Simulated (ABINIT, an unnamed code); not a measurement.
## CaF2 (Fluorite): G0W0 on several meshes in ABINIT

Aim: the GW shift of CaF2 (Fluorite) against the k mesh.

Calculated with ABINIT 10.8.3; PBE and many-body steps on it, plane waves.

**1. The structure**

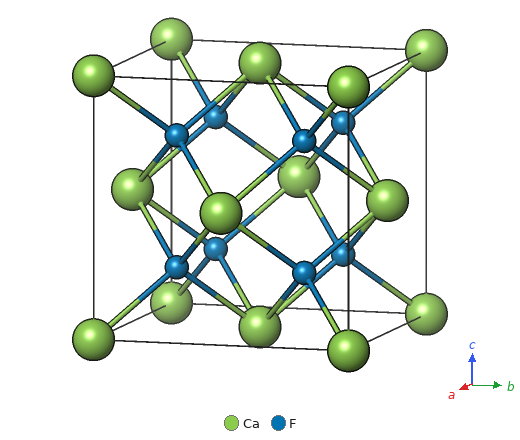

The cell as given, slightly off an axis (calcium green, fluorine blue). This picture shows the conventional cell, with its axes. Some periodic images of atoms are drawn too.

The cell and positions come from the Crystallography Open Database and are kept as given unless a step says otherwise.

**2. Empty states on the mesh, 6×6×6 mesh, 385 bands**

This step: ABINIT 10.8.3; DFT, PBE, plane waves, norm-conserving pseudopotentials.

The sums over transitions need many empty states on a uniform mesh; this step solves for them.

Contents of run.abi:

```
acell 3*1.0 Angstrom
rprim 
  -0.000000000000 2.731000000000 2.731000000000
  2.731000000000 0.000000000000 2.731000000000
  2.731000000000 2.731000000000 -0.000000000000
ntypat 2
znucl 20 9
natom 3
typat 1 2 2
xred 
  0.000000000000 0.000000000000 0.000000000000
  0.250000000000 0.250000000000 0.250000000000
  0.750000000000 0.750000000000 0.750000000000
pp_dirpath "pseudos"
pseudos "Ca.upf, F.upf"
ecut 36
ngkpt 6 6 6
nshiftk 1
shiftk 0 0 0
kptopt 1
chksymbreak 0
irdden 1
istwfk *1
nband 385
prtvol 0
optdriver 6
gwr_task "HDIAGO"
paral_kgb 0
occopt 1
indata_prefix "in"
outdata_prefix "out"
tmpdata_prefix "tmp"
```

Run with:

```sh
$ OMP_NUM_THREADS=1 mpirun -n 4 abinit run.abi > log
```

Log:

```text
.Version 10.8.3 of ABINIT. v10.8.2 released Aug 2026.

 Symmetries : space group Fm -3 m (#225); Bravais cF (face-center cubic)
[... echo of the input left out ...]
== DATASET  1 ==================================================================
-   mpi_nproc: 4, omp_nthreads: 1 (-1 if OMP is not activated)

--- !DatasetInfo
iteration_state: {dtset: 1, }
dimensions: {natom: 3, nkpt: 16, mband: 385, nsppol: 1, nspinor: 1, nspden: 1, mpw: 2874, }
cutoff_energies: {ecut:  36.0, pawecutdg:  -1.0, }
[...]
Indirect band gap semiconductor
 Fundamental gap:     7.332 (eV)
   VBM:     1.210 (eV) at k: [ 5.0000E-01,  5.0000E-01,  0.0000E+00]
   CBM:     8.542 (eV) at k: [ 0.0000E+00,  0.0000E+00,  0.0000E+00]
 Direct gap:         7.585 (eV) at k: [ 0.0000E+00,  0.0000E+00,  0.0000E+00]

== END DATASET(S) ==============================================================
================================================================================

 -outvars: echo values of variables after computation  --------
           etotal      0.0000000000E+00
            nband         385
             nkpt          16
          spgroup         225
 [... the other variables as echoed above ...]

 Calculation completed.
```

Elapsed: 66 s, on 4 MPI ranks of Intel Xeon 6975P-C (Granite Rapids), shared host; peak memory 2 GiB; 4.3 min of CPU time.

Numbers from this step:

| Item | Value |
| --- | --- |
| gap | 7.332 eV |
| k of the valence top | 0.5, 0.5, 0 |
| k of the conduction bottom | 0, 0, 0 |
| least direct gap | 7.585 eV |
| k points computed | 16 |
| lowest point of the top converged band, above the valence top | 240.7299 eV |

On this mesh the gap is 7.332 eV.

The density comes from a self-consistent run that is not shown.

**3. Screening, 6×6×6 mesh, 161 bands, screening to 212.2 eV**

The RPA dielectric matrix is built and inverted for each q.

This step: RPA screening on PBE, plane waves, norm-conserving pseudopotentials.

run.abi, as its differences from that of step 2:

```diff
@@ -21,10 +21,11 @@
 chksymbreak 0
-irdden 1
 istwfk *1
-nband 385
-prtvol 0
-optdriver 6
-gwr_task "HDIAGO"
-paral_kgb 0
 occopt 1
+irdwfk 1
+optdriver 3
+nband 161
+ecuteps 7.8
+inclvkb 2
+awtr 1
+symchi 1
 indata_prefix "in"
```

Log:

```text
.Version 10.8.3 of ABINIT. v10.8.2 released Aug 2026.

 Symmetries : space group Fm -3 m (#225); Bravais cF (face-center cubic)
[... echo of the input left out ...]
== DATASET  1 ==================================================================
-   mpi_nproc: 4, omp_nthreads: 1 (-1 if OMP is not activated)

--- !DatasetInfo
iteration_state: {dtset: 1, }
dimensions: {natom: 3, nkpt: 16, mband: 161, nsppol: 1, nspinor: 1, nspden: 1, mpw: 2874, }
cutoff_energies: {ecut:  36.0, pawecutdg:  -1.0, }
electrons: {nelect:   2.40000000E+01, charge:   0.00000000E+00, occopt:   1.00000000E+00, tsmear:   1.00000000E-02, }

 SCREENING: Calculation of the susceptibility and dielectric matrices

 Based on a program developped by R.W. Godby, V. Olevano, G. Onida, and L. Reining.
 Incorporated in ABINIT by V. Olevano, G.-M. Rignanese, and M. Torrent.
.Using double precision arithmetic ; gwpc =  8

[... cell and pseudopotentials left out ...]
--------------------------------------------------------------------------------

 ==== K-mesh for the wavefunctions ====
 Number of points in the irreducible wedge :    16
[... list of points left out ...]
 Together with 48 symmetry operations and time-reversal symmetry
 yields   216 points in the full Brillouin Zone.

 ==== Q-mesh for the screening function ====
 Number of points in the irreducible wedge :    16
[... list of points left out ...]
 Together with 48 symmetry operations and time-reversal symmetry
 yields   216 points in the full Brillouin Zone.

 setmesh: FFT mesh size selected  =    30x   30x   30
          total number of points  =        27000

 vcoul_init : cutoff-mode = AUXILIARY_FUNCTION
 q-points for optical limit:   1
     1)      0.000010    0.000020    0.000030

- screening: taking advantage of time-reversal symmetry
- Maximum band index for partially occupied states nbvw = 12
- Remaining bands to be divided among processors   nbcw = 149
- Number of bands treated by each node ~37

 Number of electrons calculated from density =   24.0000; Expected =   24.0000
 average of density, n =  0.087301
 r_s =    1.3984
 omega_plasma =   28.5013 [eV]

 calculating chi0 at frequencies [eV] :
  1    0.000000E+00    0.000000E+00
  2    0.000000E+00    2.850135E+01

--------------------------------------------------------------------------------
  q-point number  1        q = ( 0.000000, 0.000000, 0.000000) [r.l.u.]
--------------------------------------------------------------------------------
[... chi0 elements left out ...]
 For q-point:  0.000010 0.000020 0.000030
  dielectric constant =   2.1787
  dielectric constant without local fields =   2.3653

  Average fulfillment of the sum rule on Im[epsilon] for q-point    1 :     73.10  [%]
[... wings left out ...]
  q-point number  2        q = ( 0.166667, 0.000000, 0.000000) [r.l.u.]
--------------------------------------------------------------------------------
[... chi0 elements left out ...]
  Average fulfillment of the sum rule on Im[epsilon] for q-point    2 :     82.83  [%]

 [... 14 further q-points ...]
```

Run time: 5.5 min. Hardware: 4 MPI ranks; peak memory 2 GiB.

This step gave:

- ε∞ with local fields, on this mesh, along the program's q direction: 2.179
- the same without local fields: 2.365
- plasma frequency: 28.50 eV
- plane waves in the screening matrix: 283

Local fields lower ε∞ by 8 %.

**4. 6×6×6**

The self-energy is evaluated for the states that the input lists, and the levels follow from it, in one-shot runs by the linearised quasiparticle equation.

This step: G0W0 on PBE, plane waves, norm-conserving pseudopotentials.

run.abi, as its differences from that of step 3:

```diff
@@ -24,8 +24,17 @@
 irdwfk 1
-optdriver 3
+optdriver 4
 nband 161
+gwcalctyp 0
+ecutsigx 36
+symsigma 1
+nkptgw 2
+kptgw 
+  0.5000000000 0.5000000000 0.0000000000
+  0.0000000000 0.0000000000 0.0000000000
+bdgw 
+  10 14
+  10 15
 ecuteps 7.8
-inclvkb 2
-awtr 1
-symchi 1
+irdscr 1
+ppmodel 1
 indata_prefix "in"
```

Log:

```text
.Version 10.8.3 of ABINIT. v10.8.2 released Aug 2026.

 Symmetries : space group Fm -3 m (#225); Bravais cF (face-center cubic)
[... echo of the input left out ...]
== DATASET  1 ==================================================================
-   mpi_nproc: 4, omp_nthreads: 1 (-1 if OMP is not activated)

--- !DatasetInfo
iteration_state: {dtset: 1, }
dimensions: {natom: 3, nkpt: 16, mband: 161, nsppol: 1, nspinor: 1, nspden: 1, mpw: 2874, }
cutoff_energies: {ecut:  36.0, pawecutdg:  -1.0, }
electrons: {nelect:   2.40000000E+01, charge:   0.00000000E+00, occopt:   1.00000000E+00, tsmear:   1.00000000E-02, }

 SIGMA: Calculation of the GW corrections

 Based on a program developped by R.W. Godby, V. Olevano, G. Onida, and L. Reining.
 Incorporated in ABINIT by V. Olevano, G.-M. Rignanese, and M. Torrent.
.Using double precision arithmetic ; gwpc =  8

[... cell and pseudopotentials left out ...]
--------------------------------------------------------------------------------

 ==== K-mesh for the wavefunctions ====
 Number of points in the irreducible wedge :    16
[... list of points left out ...]
 Together with 48 symmetry operations and time-reversal symmetry
 yields   216 points in the full Brillouin Zone.

 ==== Q-mesh for screening function ====
 Number of points in the irreducible wedge :    16
[... list of points left out ...]
 Together with 48 symmetry operations and time-reversal symmetry
 yields   216 points in the full Brillouin Zone.

 vcoul_init : cutoff-mode = AUXILIARY_FUNCTION
 q-points for optical limit:   1
     1)      0.000010    0.000020    0.000030
 setmesh: FFT mesh size selected  =    40x   40x   40
          total number of points  =        64000

 Number of electrons calculated from density =   24.0000; Expected =   24.0000
 average of density, n =  0.087301
 r_s =    1.3984
 omega_plasma =   28.5013 [eV]

 === KS Band Gaps ===
  >>>> For spin  1
   Minimum direct gap =   7.5850 [eV], located at k-point      :   0.0000  0.0000  0.0000
   Fundamental gap    =   7.3322 [eV], Top of valence bands at :   0.5000  0.5000  0.0000
                                       Bottom of conduction at :   0.0000  0.0000  0.0000
 SIGMA fundamental parameters:
 PLASMON POLE MODEL  1
 number of plane-waves for SigmaX                 2741
 number of plane-waves for SigmaC and W            283
 number of plane-waves for wavefunctions          2741
 number of bands                                   161
 number of independent spin polarizations            1
 number of spinorial components                      1
 number of k-points in IBZ                          16
 number of q-points in IBZ                          16
 number of symmetry operations                      48
 number of k-points in BZ                          216
 number of q-points in BZ                          216
 number of frequencies for dSigma/dE                 9
 frequency step for dSigma/dE [eV]                0.25
 number of omega for Sigma on real axis              0
 max omega for Sigma on real axis  [eV]           0.00
 zcut for avoiding poles [eV]                     0.10

 EPSILON^-1 parameters (SCR file):
 dimension of the eps^-1 matrix on file            283
 dimension of the eps^-1 matrix used               283
 number of plane-waves for wavefunctions          2741
 number of bands                                   161
 number of q-points in IBZ                          16
 number of frequencies                               2
 number of real frequencies                          1
 number of imag frequencies                          1

 matrix elements of self-energy operator (all in [eV])

 Perturbative Calculation

--- !SelfEnergy_ee
iteration_state: {dtset: 1, }
kpoint     : [   0.500,    0.500,    0.000, ]
spin       : 1
KS_gap     :    8.145
QP_gap     :   12.500
Delta_QP_KS:    4.355
data: !SigmaeeData |
     Band     E0 <VxcDFT>   SigX SigC(E0)      Z dSigC/dE  Sig(E)    E-E0       E
       10   0.851 -22.573 -30.137   4.902   0.814  -0.229 -24.739  -2.166  -1.315
       11   0.851 -22.573 -30.137   4.902   0.814  -0.229 -24.739  -2.166  -1.315
       12   1.210 -23.182 -30.767   4.986   0.813  -0.230 -25.296  -2.113  -0.904
       13   9.354 -13.312  -7.386  -3.368   0.876  -0.141 -11.070   2.242  11.596
       14  10.751 -15.901  -8.408  -3.998   0.872  -0.147 -12.853   3.048  13.799

--- !SelfEnergy_ee
iteration_state: {dtset: 1, }
kpoint     : [   0.000,    0.000,    0.000, ]
spin       : 1
KS_gap     :    7.585
QP_gap     :   10.662
Delta_QP_KS:    3.077
data: !SigmaeeData |
     Band     E0 <VxcDFT>   SigX SigC(E0)      Z dSigC/dE  Sig(E)    E-E0       E
       10   0.957 -22.744 -30.353   4.929   0.814  -0.229 -24.925  -2.181  -1.224
       11   0.957 -22.744 -30.353   4.929   0.814  -0.229 -24.925  -2.181  -1.224
       12   0.957 -22.744 -30.353   4.929   0.814  -0.229 -24.925  -2.181  -1.224
       13   8.542  -9.286  -5.120  -3.159   0.890  -0.124  -8.390   0.896   9.437
       14  10.399 -14.763  -7.265  -4.049   0.874  -0.144 -11.748   3.015  13.415
       15  10.399 -14.763  -7.265  -4.049   0.874  -0.144 -11.748   3.015  13.415

== END DATASET(S) ==============================================================
================================================================================

 -outvars: echo values of variables after computation  --------
           etotal      0.0000000000E+00
            nband         161
             nkpt          16
          spgroup         225
 [... the other variables as echoed above ...]

 Calculation completed.
```

Elapsed: 34 s, on 4 MPI ranks; peak memory 2 GiB; 2.2 min of CPU time.

This step gave:

```
G0W0 gap on the points computed              : 10.34 eV
starting gap on the mesh                     : 7.332 eV
k of the valence top                         : 0.5, 0.5, 0
k of the conduction bottom                   : 0, 0, 0
Z at the valence top                         : 0.813
Z at the conduction bottom                   : 0.89
least direct G0W0 gap on the computed points : 10.66 eV
```

The gap on the mesh goes from 7.33 eV to 10.34 eV, a correction of +3.01 eV.

**5. Empty states on the mesh, 4×4×4 mesh, 169 bands**

This step: DFT, PBE, plane waves, norm-conserving pseudopotentials.

run.abi, as its differences from that of step 4:

```diff
@@ -16,3 +16,3 @@
 ecut 36
-ngkpt 6 6 6
+ngkpt 4 4 4
 nshiftk 1
@@ -21,20 +21,10 @@
 chksymbreak 0
+irdden 1
 istwfk *1
+nband 169
+prtvol 0
+optdriver 6
+gwr_task "HDIAGO"
+paral_kgb 0
 occopt 1
-irdwfk 1
-optdriver 4
-nband 161
-gwcalctyp 0
-ecutsigx 36
-symsigma 1
-nkptgw 2
-kptgw 
-  0.5000000000 0.5000000000 0.0000000000
-  0.0000000000 0.0000000000 0.0000000000
-bdgw 
-  10 14
-  10 15
-ecuteps 7.8
-irdscr 1
-ppmodel 1
 indata_prefix "in"
```

Log:

```text
[banner, memory and clock lines left out]
.Version 10.8.3 of ABINIT. v10.8.2 released Aug 2026.

 Symmetries : space group Fm -3 m (#225); Bravais cF (face-center cubic)
[... echo of the input left out ...]
== DATASET  1 ==================================================================
-   mpi_nproc: 4, omp_nthreads: 1 (-1 if OMP is not activated)

--- !DatasetInfo
iteration_state: {dtset: 1, }
dimensions: {natom: 3, nkpt: 8, mband: 169, nsppol: 1, nspinor: 1, nspden: 1, mpw: 2874, }
cutoff_energies: {ecut:  36.0, pawecutdg:  -1.0, }
[...]
Integrated=    2.4000E+01

 === KS gaps after direct diagonalization ===
 Indirect band gap semiconductor
 Fundamental gap:     7.332 (eV)
   VBM:     1.210 (eV) at k: [ 5.0000E-01,  5.0000E-01,  0.0000E+00]
   CBM:     8.542 (eV) at k: [ 0.0000E+00,  0.0000E+00,  0.0000E+00]
 Direct gap:         7.585 (eV) at k: [ 0.0000E+00,  0.0000E+00,  0.0000E+00]

== END DATASET(S) ==============================================================

 -outvars: echo values of variables after computation  --------
           etotal      0.0000000000E+00
            nband         169
             nkpt           8
          spgroup         225
 [... the other variables as echoed above ...]

 Calculation completed.
```

The job ended after 31 s (4 MPI ranks; peak memory 2 GiB; 2.1 min of CPU time).

This step gave:

- gap: 7.332 eV
- k of the valence top: 0.5, 0.5, 0
- k of the conduction bottom: 0, 0, 0
- least direct gap: 7.585 eV
- k points computed: 8
- lowest point of the top converged band, above the valence top: 129.6972 eV

On this mesh the gap is 7.332 eV.

[end of part 1 of 2]

[Paths, hosts, dates, memory and timing lines, banners, echoed tables and standing remarks are left out of the program output.]

[Logs are printed without paths, hosts, clocks, repeated set-up lines and the standing remarks that a program may print on its own settings, such as how far it seeks lower states.]

[Runs of the session that timed out or met a known fault of the program may be left out.]

[Hosts, paths, dates, database ids (printed as entryN), source tags and the programs' standing remarks are cut or masked in the printed files.]

[G0W0 gaps are taken among the corrected bands and points alone; a level outside them can change the order at an edge.]

[Where the unnamed code stands beside ABINIT at settings called matched, ABINIT's density can come from a denser mesh and the files from another edition; pairs whose starting gaps differed by over 0.03 eV were left out, so agreement reads better than it is.]
